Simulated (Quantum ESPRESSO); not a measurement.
# Counting the atoms in a cell of LiC

LiC, orthorhombic, space group Immm (No. 71), a = 3.510 Å, b = 4.767 Å and c = 5.225 Å. Cell and atoms were relaxed with PBEsol with D3(BJ) dispersion in Quantum ESPRESSO.

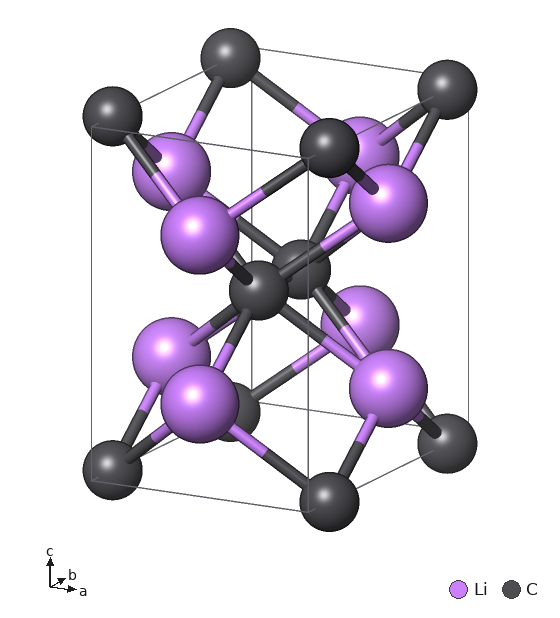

The picture shows more atoms than one cell owns: a corner is shared by eight cells, an edge by four and a face by two. That gives:

```
element       place  drawn  share of each  atoms
     Li   on a face      8            1/2      4
      C  on an edge      8            1/4      2
      C      inside      2              1      2
```

So the cell holds 4 Li and 4 C, which is four formula units of LiC.

Its volume is 87.44 Å³ and the atoms in it weigh 75.80 u, so the density is 75.80 × 1.6605 / 87.44 = 1.44 g/cm³.

Cost of the run (Quantum ESPRESSO's pw.x, cell relaxation, PBEsol+D3(BJ), LiC, 4 atoms, k-mesh 6×6×6, cutoff 612.3 eV): 54 s of wall time on 8 MPI ranks of Arm Neoverse V1, shared host.

[This study's Quantum ESPRESSO runs used version 7.5.]
